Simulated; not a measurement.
## The vacancy V_Mg in MgS (F-43m) at charge −2

One charge state (−2) of a vacancy in MgS (F-43m), run in a cell of 32 host atoms with 1 Mg taken out.

Calculated with an electronic-structure code; plane-wave PAW DFT, PBEsol; relaxation of all atoms of a supercell at fixed charge in a uniform background.

## Step 1: The structure

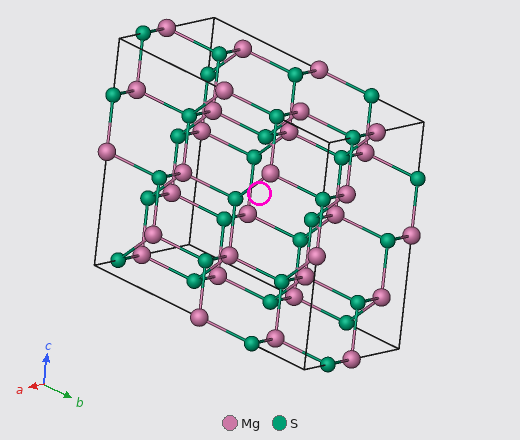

Start, viewed slightly off an axis; magnesium pink, sulfur teal. A ring marks the centre wherever it is empty. Some periodic images of atoms are drawn too.

The cell holds 31 atoms: 15 Mg and 16 S. Its edges and angles: a = 9.789 Å, b = 9.789 Å, c = 9.789 Å, α = 109.5°, β = 109.5°, γ = 109.5°. It derives from MgS (space group F-43m). Nearest the centre at fractional (0.250, 0.500, 0.250): S22 at 2.45 Å, S17 at 2.45 Å, S26 at 2.45 Å, S23 at 2.45 Å, Mg3 at 4.00 Å, Mg4 at 4.00 Å, Mg6 at 4.00 Å, Mg9 at 4.00 Å. The cell carries charge −2.

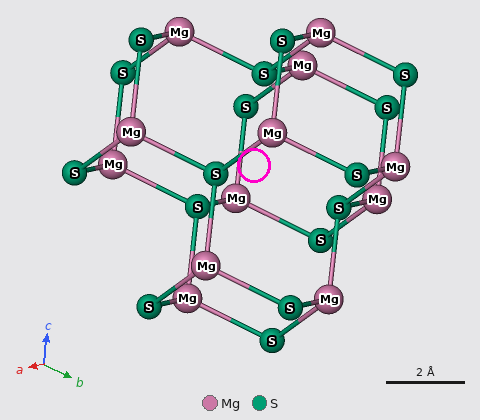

The atoms within 5 Å of the centre. A ring marks the centre wherever it is empty.

The host's dielectric constants go in as inputs: 4.14 for the electrons alone, 6.69 with the ions, from a response run on this crystal (DFPT, PBEsol) at that run's own cell.

The cell's shortest repeat is 9.8 Å.

## Step 2: Geometry, PBEsol

Each atom starts 0.05 Å or so off its site in a random direction: a symmetric start keeps its symmetry, and would miss off-centre moves and Jahn–Teller distortions. Forces are taken at one point at (¼, ¼, ¼). The cell holds 2 electrons more than the neutral one, with a uniform background that keeps it neutral on the whole.

File qm2.relax/input.yaml:

```yaml
crystal:
  lattice:
    - [-5.6515324, 5.6515324, -5.6515324]
    - [5.6515324, 5.6515324, 5.6515324]
    - [5.6515324, -5.6515324, -5.6515324]
  atoms:
    - { symbol: Mg, position: [0.0, 0.0, 0.0] }
    - { symbol: Mg, position: [0.0, 0.25, 0.75] }
    - { symbol: Mg, position: [0.0, 0.5, 0.5] }
    - { symbol: Mg, position: [0.0, 0.75, 0.25] }
    - { symbol: Mg, position: [0.25, 0.0, 0.75] }
    - { symbol: Mg, position: [0.25, 0.25, 0.5] }
    - { symbol: Mg, position: [0.25, 0.5, 0.25] }
    - { symbol: Mg, position: [0.25, 0.75, 0.0] }
    - { symbol: Mg, position: [0.5, 0.0, 0.5] }
    - { symbol: Mg, position: [0.5, 0.25, 0.25] }
    - { symbol: Mg, position: [0.5, 0.5, 0.0] }
    - { symbol: Mg, position: [0.5, 0.75, 0.75] }
    - { symbol: Mg, position: [0.75, 0.0, 0.25] }
    - { symbol: Mg, position: [0.75, 0.25, 0.0] }
    - { symbol: Mg, position: [0.75, 0.5, 0.75] }
    - { symbol: Mg, position: [0.75, 0.75, 0.5] }
    - { symbol: S, position: [0.0, 0.0, 0.25] }
    - { symbol: S, position: [0.0, 0.25, 0.0] }
    - { symbol: S, position: [0.0, 0.5, 0.75] }
    - { symbol: S, position: [0.0, 0.75, 0.5] }
    - { symbol: S, position: [0.25, 0.0, 0.0] }
    - { symbol: S, position: [0.25, 0.25, 0.75] }
    - { symbol: S, position: [0.25, 0.5, 0.5] }
    - { symbol: S, position: [0.25, 0.75, 0.25] }
    - { symbol: S, position: [0.5, 0.0, 0.75] }
    - { symbol: S, position: [0.5, 0.25, 0.5] }
    - { symbol: S, position: [0.5, 0.5, 0.25] }
    - { symbol: S, position: [0.5, 0.75, 0.0] }
    - { symbol: S, position: [0.75, 0.0, 0.5] }
    - { symbol: S, position: [0.75, 0.25, 0.25] }
    - { symbol: S, position: [0.75, 0.5, 0.0] }
    - { symbol: S, position: [0.75, 0.75, 0.75] }
  supercell: [1, 1, 1]
  defects: [{ vacancy: 6 }]
total_charge: -2
basis:
  ecutwfc: 420
  xc_grid: 2
hamiltonian:
  xc: pbesol
kpoints:
  mp_grid: { grid: [1, 1, 1], shift: [0.25, 0.25, 0.25] }
scf:
  occupations: { method: fixed }
  max_iter: 100
output:
  forces: true
  charged_corrections:
    epsilon: 4.14
    static_epsilon: 6.69
    defect_position: [0.25, 0.5, 0.25]
relax:
  f_tol: 0.02
  max_steps: 60
  random_displacement: { amplitude: 0.05, seed: 6191 }
checkpoint:
  write: "../qm2.relax.run"
  compress: false
  write_wavefunctions: true
  write_every: 100000
```

Launch:

```bash
> dft run input.yaml --threads 4 --pin off --max-ram 9420MiB --backend cpu --events-out ev --progress --plain --runs-dir out
```

Numbers of over 12 decimals in the logs are rounded to 6 here.

Output:

```text
[... repeated set-up lines and file paths are left out, and long positions are rounded to six places ...]
Engine: dft, x86_64-unknown-linux-gnu
Pseudopotentials: kind: paw
Pseudopotential: Mg, paw, valence charge 10, recommended cutoff 420 eV (normal), Mg.paw
Pseudopotential: S, paw, valence charge 6, recommended cutoff 420 eV (normal), S.paw
Functional definition: PBEsol
  exchange = pbesol_x
  correlation = pbesol_c
Crystal: 31 atoms, lattice volume = 722.036 Å³
Basis set: ecut = 420 eV, 14171 PW (Γ), exchange–correlation on 144×144×144 points (8 copies of the dense FFT grid, shifted against one another)
Bands: 155, of which v1, the nominal top of the filled ones, is band 124 counted from 1 (123 counted from 0)
Symmetry: 1 space group operations
k-points: 1
Non-local potential: Mg, projectors of the file, l = 0: 3, l = 1: 2, l = 2: 1
Non-local potential: S, projectors of the file, l = 0: 2, l = 1: 2, l = 2: 2
PAW form: soft (Blöchl's): semilocal exchange-correlation on the pseudo side does not see the compensation charge
PAW frozen core: Mg, regenerated for the run's functional, and the local potential with it (the file was generated under x = pbe(κ = 0.804, μ = 0.219515), c = pbe(β = 0.066725))
PAW frozen core: S, regenerated for the run's functional, and the local potential with it (the file was generated under x = pbe(κ = 0.804, μ = 0.219515), c = pbe(β = 0.066725))
PAW one-centre angular grid: Mg, 110 points (default); XC on 64 Gauss nodes
PAW one-centre angular grid: S, 110 points (default); XC on 64 Gauss nodes
Initial density: superposition of atomic densities (neutral atoms scaled as one to the charged cell's electrons: chi_scale 0, normalization atom), corrected by the library's trained network
Initial wavefunctions: pseudopotential atomic-orbital guess
Functional: x = pbesol(κ = 0.804, μ = 0.123457), c = pbesol(β = 0.046)
SCF iter   1: F=—  HF=-42871.454544 eV  |F-HF|=—  |Δ(HF+E_count)|=         —  Δρ=1.72e-2  dr2=2.08e0  ethr=1.77e-3  ⟨swp⟩=5.0  Hψ=461  notcnv=0  defer=19
preconditioner: auto → Resta (q_TF=auto, 2.283 Å⁻¹)  ε∞=3.6  [insulator: Δε(μ)=4.286 eV  Ē_g=9.643 eV  n_scr=140 (ndim 8)  ℏωp=15.6 eV  f_vac=0.025  ε∞_Penn≈3.6]
SCF iter   2: F=—  HF=-42870.672695 eV  |F-HF|=—  |Δ(HF+E_count)|=   7.82e-1  Δρ=7.42e-3  dr2=4.76e-1  ethr=8.40e-4  ⟨swp⟩=3.0  Hψ=283  notcnv=0  defer=24
SCF iter   3: F=—  HF=-42870.472195 eV  |F-HF|=—  |Δ(HF+E_count)|=   2.01e-1  Δρ=1.58e-3  dr2=3.73e-2  ethr=1.92e-4  ⟨swp⟩=3.0  Hψ=267  notcnv=0  defer=28
SCF iter   4: F=—  HF=-42870.460827 eV  |F-HF|=—  |Δ(HF+E_count)|=   1.14e-2  Δρ=3.93e-4  dr2=1.50e-3  ethr=1.50e-5  ⟨swp⟩=3.0  Hψ=221  notcnv=0  defer=29
SCF iter   5: F=—  HF=-42870.461709 eV  |F-HF|=—  |Δ(HF+E_count)|=   8.82e-4  Δρ=1.23e-4  dr2=1.19e-4  ethr=6.06e-7  ⟨swp⟩=2.0  Hψ=188  notcnv=0  defer=29
SCF iter   6: F=-42870.461786 eV  HF=-42870.461780 eV  |F-HF|=5.62e-6  |Δ(HF+E_count)|=   7.14e-5  Δρ=2.90e-5  dr2=5.59e-6  ethr=4.03e-9  ⟨swp⟩=3.0  Hψ=592  notcnv=0
SCF 1 converged in 6 iterations: F = -42870.461786 eV  dr2 = 5.59e-6
  greatest PAW one-centre occupation: 1.000 electrons in one spin orbital (limit 2), on the Mg atom at site 14 (counted from 0), in its partial waves of l = 0
relax step   1: F+E_penalty+E_count = -42870.46178604 eV  Δ(F+E_penalty+E_count) = +0.000e0 eV  max|allowed force component| = 7.537e-1 eV/Å  Δτ_max = 0.0000 Å  (6 SCF iters, dr2 threshold 1.00e-5 eV, accepted)
[... the SCF cycles and remarks between the steps are left out from here to the last step ...]
relax step   2: F+E_penalty+E_count = -42870.93721434 eV  Δ(F+E_penalty+E_count) = -4.754e-1 eV  max|allowed force component| = 2.334e-1 eV/Å  Δτ_max = 0.0775 Å  (5 SCF iters, dr2 threshold 3.55e-5 eV, accepted)
relax step   3: F+E_penalty+E_count = -42870.99594968 eV  Δ(F+E_penalty+E_count) = -5.874e-2 eV  max|allowed force component| = 8.372e-3 eV/Å  Δτ_max = 0.0461 Å  (5 SCF iters, dr2 threshold 3.41e-6 eV, accepted)
iter 1 solved again at ethr=3.64e-10 eV; its pass at ethr=3.10e-3 eV (dr2=9.03e-7 eV) is discarded
SCF iter   1: F=—  HF=-42870.995886 eV  |F-HF|=—  |Δ(HF+E_count)|=         —  Δρ=8.76e-6  dr2=9.03e-7  ethr=3.64e-10  ⟨swp⟩=1.0  Hψ=379  notcnv=0  defer=15
SCF iter   2: F=—  HF=-42870.995950 eV  |F-HF|=—  |Δ(HF+E_count)|=   6.33e-5  Δρ=4.68e-6  dr2=3.00e-7  ethr=3.64e-10  ⟨swp⟩=2.0  Hψ=170  notcnv=0  defer=15
SCF iter   3: F=-42870.995950 eV  HF=-42870.995950 eV  |F-HF|=1.87e-8  |Δ(HF+E_count)|=   1.49e-7  Δρ=1.48e-6  dr2=3.67e-8  ethr=4.03e-11  ⟨swp⟩=4.0  Hψ=458  notcnv=0
SCF 4 converged in 3 iterations: F = -42870.995950 eV  dr2 = 3.67e-8
relax step   4: F+E_penalty+E_count = -42870.99594998 eV  Δ(F+E_penalty+E_count) = -3.069e-7 eV  max|allowed force component| = 8.432e-3 eV/Å  Δτ_max = 0.0000 Å  (3 SCF iters, accepted)
NSCF: frozen V_eff on 1 k-points
the band table was solved once a step of the walk had ended and its energy, with any forces and stress, was formed, with the checks that follow a solve (727 applications of the Hamiltonian). They found nothing against the state; [...]
SCF converged after 3 iterations
Free energy (F): -42870.995950 eV
Harris-Foulkes:  -42870.995950 eV  (|F-HF|=1.87e-8)
Internal energy: -42870.995950 eV  (E = F + TS)
E sigma→0 (E₀):  -42870.995950 eV
Fermi energy:    3.427675 eV
--- Per-component energies (eV) ---
  E_band       = -5608.515926
  E_kinetic    = 2881.054848
  E_local      = -28986.687880  (includes V_loc(G=0)·N_el)
  E_nonlocal   = 1897.929938
  E_hartree    = 10532.911940
  E_xc         = -1994.664301
  E_vxc        = -1990.395107  (∫ρ·V_xc dr)
  E_paw        = -13564.110373  (= ΣΔE_a)
  E_vpaw       = -476.238760  (= ΣTr[D̂ρ^β])
  E_aug_tail   = -0.000033  (compensation charges beyond the density's cutoff)
  E_ewald      = -13639.304213
  E_core_change = 1.874123  (= ΣΔE_core)
  E_smearing   = -0.000000  (= −TS)
  E_closure    = 0.000000  (closes the sum)
  E_deformation_potential = -20.388758  (in the stress; not in F)
  Σ components = -42870.995950   (vs F -42870.995950, Δ=0.00e0)
--- Forces (eV/Å), atoms counted from 1 ---
  atom   1  Mg    -0.00160896     0.00087172    -0.00613126
  atom   2  Mg    -0.00344808     0.00352366     0.00323813
  atom   3  Mg     0.00011826    -0.00036167     0.00606966
  atom   4  Mg     0.00050202    -0.00356904     0.00042250
  atom   5  Mg    -0.00214264    -0.00076883    -0.00245900
  atom   6  Mg    -0.00394681    -0.00000575    -0.00088299
  atom   7  Mg    -0.00451199     0.00072298     0.00351812
  atom   8  Mg     0.00381121     0.00174207    -0.00304357
  atom   9  Mg    -0.00076778    -0.00588498    -0.00307255
  atom  10  Mg     0.00034099     0.00007785     0.00843083
  atom  11  Mg    -0.00270075     0.00776079    -0.00216520
  atom  12  Mg    -0.00042413    -0.00152389    -0.00096135
  atom  13  Mg     0.00665594    -0.00093495     0.00304219
  atom  14  Mg     0.00114806    -0.00028879    -0.00146275
  atom  15  Mg     0.00588117     0.00288757    -0.00089655
  atom  16  S      0.00006073     0.00139098     0.00049144
  atom  17  S     -0.00151373    -0.00074153     0.00113220
  atom  18  S     -0.00139544     0.00102553    -0.00152060
  atom  19  S     -0.00239862    -0.00024224     0.00014671
  atom  20  S      0.00086945     0.00065263    -0.00073944
  atom  21  S      0.00273743    -0.00068961    -0.00203304
  atom  22  S      0.00329189    -0.00166310    -0.00094627
  atom  23  S     -0.00064219     0.00021999    -0.00129103
  atom  24  S     -0.00193205    -0.00034694     0.00021322
  atom  25  S      0.00047263    -0.00032803     0.00062587
  atom  26  S     -0.00106919     0.00282068    -0.00099627
  atom  27  S      0.00165434    -0.00467289     0.00064901
  atom  28  S     -0.00087753    -0.00136163     0.00117882
  atom  29  S      0.00045977     0.00106295     0.00149939
  atom  30  S      0.00219137    -0.00091383    -0.00261023
  atom  31  S     -0.00080571    -0.00045025     0.00053217
  max |Σ_I F_I| component: 2.18e-5 eV/Å
--- Charged-cell corrections in eV (Makov–Payne, q = -2.000 e, ε = 6.690) ---
  F (periodic)     = -42870.995950  (uncorrected; the corrections below are reported, never added to it)
  E_corr1          = +1.386020  (monopole, q²α_M/2εL)
  F Makov-Payne    = -42869.609930  (F + E_corr1; no measured alignment; for a localised charge, not one spread in a band: unchecked)
  no potential alignment in this run, which stands beside a crystal: run the host's input off dft write-host-input, and read the two finished runs by dft place-levels (neither reads a slab, a wire or a sheet, whose cell leaves a vacuum)
--- Band table (eV) ---
  k-point 0: bands = ["-70.8376", "-70.8374", "-70.8374", "-70.6539", [... 147 left out ...] "10.1104", "10.4988", "10.4993", "10.4996"]
--- Relaxed structure (4 steps of the walk, 4 accepted, 0 SCFs on fresh bases) ---
  F+E_penalty+E_count = -42870.99594998 eV   max|allowed force component| = 8.432e-3 eV/Å
  atoms:
    - { symbol: Mg, position: [-0.001004, 0.006735, -0.001301] }
    - { symbol: Mg, position: [-0.000597, 0.249908, 0.756314] }
    - { symbol: Mg, position: [0.006445, 0.499689, 0.498823] }
    - { symbol: Mg, position: [0.006276, 0.749496, 0.248721] }
    - { symbol: Mg, position: [0.249017, -0.000224, 0.748680] }
    - { symbol: Mg, position: [0.249141, 0.256827, 0.498533] }
    - { symbol: Mg, position: [0.249319, 0.749669, 0.006095] }
    - { symbol: Mg, position: [0.492016, -0.007677, 0.491569] }
    - { symbol: Mg, position: [0.498971, 0.256807, 0.248534] }
    - { symbol: Mg, position: [0.499334, 0.499638, 0.005980] }
    - { symbol: Mg, position: [0.491665, 0.742416, 0.741482] }
    - { symbol: Mg, position: [0.749248, -0.000208, 0.248916] }
    - { symbol: Mg, position: [0.756520, 0.249600, -0.001172] }
    - { symbol: Mg, position: [0.749034, 0.499597, 0.748526] }
    - { symbol: Mg, position: [0.741701, 0.742293, 0.491435] }
    - { symbol: S, position: [-0.001585, -0.000950, 0.248726] }
    - { symbol: S, position: [-0.001554, 0.248811, -0.001915] }
    - { symbol: S, position: [-0.001472, 0.499748, 0.748365] }
    - { symbol: S, position: [-0.000776, 0.750302, 0.499433] }
    - { symbol: S, position: [0.249001, -0.000956, -0.002068] }
    - { symbol: S, position: [0.249200, 0.249118, 0.748157] }
    - { symbol: S, position: [0.249104, 0.499606, 0.499459] }
    - { symbol: S, position: [0.249142, 0.750625, 0.248797] }
    - { symbol: S, position: [0.498909, 0.000218, 0.749308] }
    - { symbol: S, position: [0.499793, 0.249708, 0.499242] }
    - { symbol: S, position: [0.499848, 0.499576, 0.248595] }
    - { symbol: S, position: [0.500010, 0.750397, -0.000964] }
    - { symbol: S, position: [0.749838, 0.000271, 0.498793] }
    - { symbol: S, position: [0.748676, 0.249034, 0.248817] }
    - { symbol: S, position: [0.748702, 0.499504, -0.002109] }
    - { symbol: S, position: [0.749405, 0.749420, 0.749155] }
```

Run time: 17 s. Hardware: 4 threads of Intel Xeon Platinum 8259CL at 2.50GHz (Skylake/Cascade Lake), shared host; peak memory 1 GiB.

Step by step:

```tsv
step	energy less that of the first step (eV)	largest force component (eV/Å)
1	0.0000	0.7537
2	-0.4754	0.2334
3	-0.5342	0.0084
4	-0.5342	0.0084
```

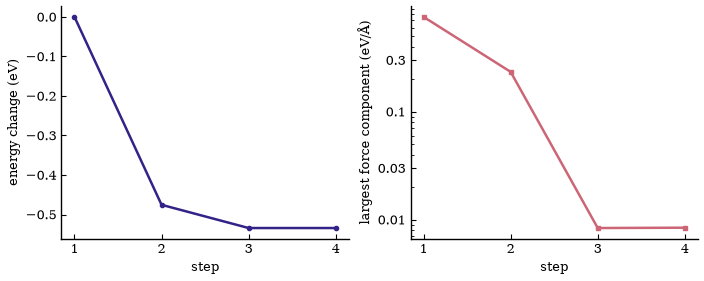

Energy and largest force along the relaxation.

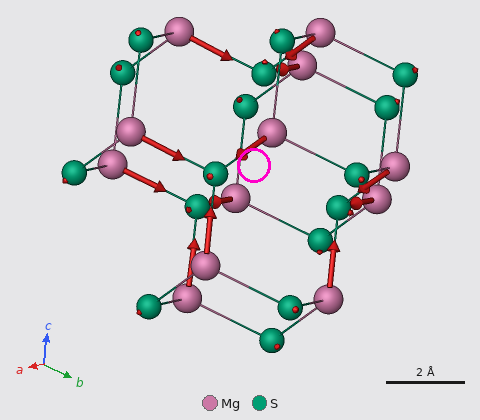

Displacements in the relaxation from the typed sites near the centre, exaggerated, the mean shift taken out; the longest in the cell stands for 0.07 Å. A ring marks the centre wherever it is empty.

The atoms that moved most (Å, from the sites as typed, ahead of the random displacement, the mean shift of all atoms taken out):

```tsv
atom	dx	dy	dz	length
Mg2	0.043	-0.040	-0.043	0.072
Mg13	-0.041	0.041	-0.042	0.072
Mg15	-0.041	-0.042	0.042	0.072
Mg11	-0.040	-0.042	0.042	0.072
Mg7	0.041	-0.040	-0.042	0.071
Mg9	0.040	0.041	0.043	0.071
Mg3	-0.041	0.041	-0.042	0.071
Mg6	0.039	0.042	0.042	0.071
```

Final coordinates:

```xyz
31
Lattice="-5.6515 5.6515 -5.6515 5.6515 5.6515 5.6515 5.6515 -5.6515 -5.6515" Properties=species:S:1:pos:R:3 pbc="T T T"
Mg    0.0364    0.0397    0.0511
Mg    5.6901   -2.8653   -2.8586
Mg    5.6067    0.0413   -0.0315
Mg    5.6060    2.8656    2.7947
Mg    2.8226   -2.8251   -5.6398
Mg    2.8609    0.0420   -2.7740
Mg    2.8622    5.6114    2.7933
Mg   -0.0459   -0.0409   -5.6021
Mg    0.0360    2.8667   -2.7732
Mg    0.0355    5.6119   -0.0321
Mg    5.6076    2.7839   -2.7734
Mg   -2.8288    2.8265   -5.6423
Mg   -2.8715    5.6927   -2.8582
Mg    2.8206    2.8264   -5.6400
Mg    2.7807    5.6095   -2.7740
S     1.4093   -1.4200   -1.4021
S     1.4041    1.4082    1.4258
S     7.0621   -1.4134   -1.3967
S     7.0673    1.4134    1.4222
S    -1.4243    1.4135   -1.4010
S     4.2278   -1.4120   -4.2287
S     4.2384    1.4087   -1.4070
S     4.2402    4.2441    1.4281
S     1.4164   -1.4139   -7.0531
S     1.4081    1.4143   -4.2348
S     1.4034    4.2433   -1.4065
S     1.4096    7.0722    1.4205
S    -1.4173    1.4203   -7.0551
S    -1.4175    4.2324   -4.2299
S    -1.4203    7.0662   -1.3964
S     4.2340    4.2368   -4.2338
```

The largest force component ends at 0.0084 eV/Å, within the tolerance of 0.02 eV/Å. The energy fell by 0.53 eV, counted from the randomly displaced start.

Neighbours of the ideal centre at the end:

```tsv
atom	distance (Å)
S22	2.446
S26	2.452
S23	2.460
S17	2.462
Mg11	3.928
Mg6	3.930
Mg15	3.930
Mg9	3.934
Mg8	3.935
Mg3	3.935
Mg4	3.942
Mg1	3.943
Mg10	3.943
Mg13	3.944
Mg7	3.945
Mg2	3.946
```

## Step 3: A series in k-points

File qm2.kg/input.yaml:

```yaml
crystal:
  checkpoint: "../qm2.relax.run"
  host: checkpoint
total_charge: -2
basis:
  ecutwfc: 420
  xc_grid: 2
hamiltonian:
  xc: pbesol
kpoints:
  mp_grid: { grid: [1, 1, 1] }
scf:
  occupations: { method: fixed }
  max_iter: 100
output:
  forces: true
  charged_corrections:
    epsilon: 4.14
    static_epsilon: 6.69
    defect_position: [0.25, 0.5, 0.25]
  eigenvalues: true
checkpoint:
  read: "../qm2.relax.run"
  write: "../qm2.kg.run"
  compress: false
  write_wavefunctions: false
  write_every: 100000
```

Single points on the same structure, on Intel Xeon Platinum 8259CL at 2.50GHz (Skylake/Cascade Lake), shared host:

```tsv
setting	threads	energy less the last (eV)	largest force (eV/Å)	SCF cycles	time	peak memory (GiB)
1x1x1 Gamma-centred	4	0.8447	0.018	6	4.2 s	0.80
1x1x1 shifted 0.25 0.25 0.25	4	0.2530	0.008	2	4.6 s	1.0
2x2x2 Gamma-centred	4	0.0076	0.019	6	22 s	2.5
2x2x2 shifted 0.5 0.5 0.5	4	-0.0056	0.020	6	20 s	2.2
3x3x3 Gamma-centred	4	0.0003	0.019	6	58 s	2.9
4x4x4 shifted 0.5 0.5 0.5	4	0.0000	0.019	6	2.5 min	3.8
```

## Step 4: Results

```json
{
  "charge": "−2",
  "total moment": "none, the run has no spin polarisation",
  "energy gained in the first finished relaxation of this state as set up": "0.53 eV, from the randomly displaced start",
  "largest displacement from the ideal sites": "0.07 Å",
  "atoms nearest to the centre": "S 2.45, S 2.45, S 2.46, S 2.46, Mg 3.93, Mg 3.93, Mg 3.93, Mg 3.93, Mg 3.94, Mg 3.94, Mg 3.94, Mg 3.94, Mg 3.94, Mg 3.94 Å"
}
```

**Reading.** At charge −2 the cell relaxes by 0.53 eV from its start (a figure that depends in part on that start) in its first finished relaxation; after the last one (PBEsol) atoms stand up to 0.07 Å from the ideal sites. The energy fell by 0.534 eV from the randomly displaced start; against the sites as typed, Mg2 ends farthest off, by 0.07 Å, once the mean shift is taken out. The character of the states at the filling edge was not obtained, because no run with that analysis finished for this charge. Limits: one k-point off the zone centre stands for the whole zone; PBEsol makes the gap too small and tends to spread out bound carriers.

[Logs are printed without paths, hosts, clocks, repeated set-up lines and the standing remarks that a program may print on its own settings, such as how far it seeks lower states.]

[Hosts, paths, dates, database ids (printed as entryN), source tags and the programs' standing remarks are cut or masked in the printed files.]

[A defect's name tells the site on which it was built; relaxed atoms can leave that site.]

[For some hosts the program warned that the k-mesh of the response run may be too coarse for force constants and the static dielectric constant; such warnings are not shown here.]
